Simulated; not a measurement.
## TiS2 (P-3m1): energy less the reference against volume, fitted and tested on a withheld row

The database entry behind the starting cell is an old determination (1949), so it need not match the best structure at ambient conditions.

System: TiS2 (P-3m1), 2 S and 1 Ti in the cell. From the study “TiS2 (P-3m1): zone-centre modes under pressure”.

Method: DFT PBE+D3(BJ), scalar-relativistic, plane waves, PAW; PAW set soft_1. Settings shared by all rows: cutoff 420 eV, 15×15×8 k-mesh. Only the zone centre was solved, so an instability at another wavevector cannot show here.

Each row is one cell with its response, relaxed at fixed volume as far as symmetry leaves anything free; energies are extrapolated to zero smearing, and E0 is that at rest; shape and atoms are relaxed in each cell where symmetry leaves them free; all runs use 15×15×8 k points and Methfessel-Paxton smearing of 0.2 eV.

The table, with one value held back:

| volume (Å³/atom) | energy less the reference (meV/atom) |
| --- | --- |
| 16.205 | ? |
| 16.566 | 18.89 |
| 16.926 | 9.98 |
| 17.286 | 4.15 |
| 17.646 | 0.96 |
| 17.826 | 0.23 |
| 18.006 | 0.00 |
| 18.366 | 0.83 |
| 18.726 | 3.04 |
| 19.086 | 6.29 |

What energy less the reference should the row at volume = 16.205 Å³/atom hold? Fit a suitable law to the other rows.

**Law.** Energy against volume follows the Birch–Murnaghan form, which is a polynomial in the Eulerian strain: third order, a cubic in t = (V/17.826)^(−2/3) − 1. In symbols, E = c0 + c1 t + c2 t² + c3 t³, with energy less the reference in meV/atom.

**Fit.** Least squares on 9 rows gives c0 = 0.2599, c1 = 71.3578, c2 = 5296.78 and c3 = 14287.5.

| volume (Å³/atom) | t | computed | fit | computed − fit |
| --- | --- | --- | --- | --- |
| 16.566 | 0.050084 | 18.89 | 18.915 | -0.025 |
| 16.926 | 0.035141 | 9.98 | 9.929 | 0.051 |
| 17.286 | 0.020719 | 4.15 | 4.139 | 0.011 |
| 17.646 | 0.0067889 | 0.96 | 0.993 | -0.033 |
| 17.826 | 0 | 0.23 | 0.260 | -0.030 |
| 18.006 | -0.0066756 | 0.00 | 0.015 | -0.015 |
| 18.366 | -0.019699 | 0.83 | 0.800 | 0.030 |
| 18.726 | -0.032303 | 3.04 | 3.000 | 0.040 |
| 19.086 | -0.04451 | 6.29 | 6.318 | -0.028 |

The slope vanishes at t = -0.00693, so the minimum lies at V = 17.826 × (1 + t)^(−3/2) = 18.01 Å³/atom. There B = V d²E/dV² = (4/9)(1 + t)² (d²E/dt²) / V = 39 GPa.

**Prediction.** At volume = 16.205 Å³/atom, t = 0.065622, so the law predicts 31.789 meV/atom. The computed value is 31.34 meV/atom, 0.449 below the prediction. The row lies beyond the fitted rows, so this is an extrapolation. The miss is 14 times the rms residual of the fit, 0.031.

So the prediction fails: the law follows the fitted rows but not this one.

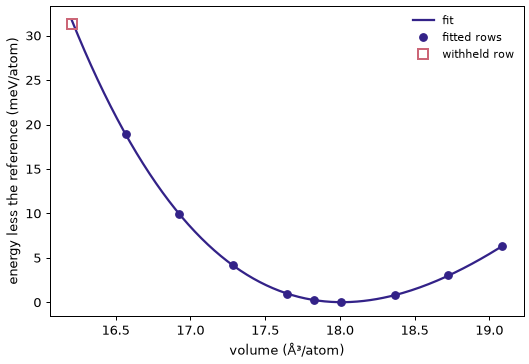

The rows, the fitted law and the withheld row.

Measured cost of this study's runs, whether or not they are used above (PBE+D3(BJ), TiS2, 3 atoms, k-mesh 15×15×8, cutoff 420 eV), all on 4 threads of Intel Xeon at 2.70GHz, shared host:

| run | runs | wall time |
| --- | --- | --- |
| cell relaxation | 11 | 9.6 to 19 s each |
| DFPT phonons | 10 | 40 to 55 s each |

[Hosts, paths, dates, database ids (printed as entryN), source tags and the programs' standing remarks are cut or masked in the printed files.]
